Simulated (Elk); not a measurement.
# NaH: which peaks come from the k-mesh?

NaH, cubic, space group Fm3̄m (No. 225); a = 4.880 Å. Two runs with PBE in Elk differ in the mesh of k-points alone. The plot shows ε₂, with Lorentzian lines of 0.30 eV full width.

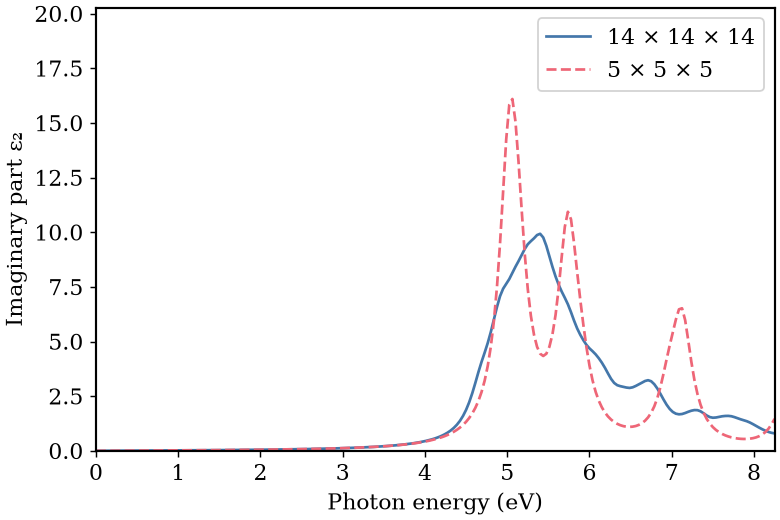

The two curves differ by up to 50 % of the tallest peak. The coarse mesh has peaks at 5.1, 5.7 and 7.1 eV where the fine one gives less than two thirds of the height. With few points each transition shows as a line of its own, so such peaks belong largely to the sampling, not to the crystal. The dielectric constant ε∞ is less sensitive: 3.15 on both meshes.

Unless a measurement is named, the values are calculated.

Wall times in the study that this comes from, which may hold more runs than are used here (Elk, PBE, LAPW, NaH, 2 atoms), all on 4 threads of Arm Neoverse V2, shared host:

| run | k-mesh | wall time |
| --- | --- | --- |
| SCF | 5×5×5 | 2.9 s |
| independent-particle spectrum | 5×5×5 | 0.18 s |
| SCF | 14×14×14 | 6.8 s |
| independent-particle spectrum | 14×14×14 | 1.8 s |

Each time is that of one step. Some steps read the files of earlier runs, which need not all be listed here.
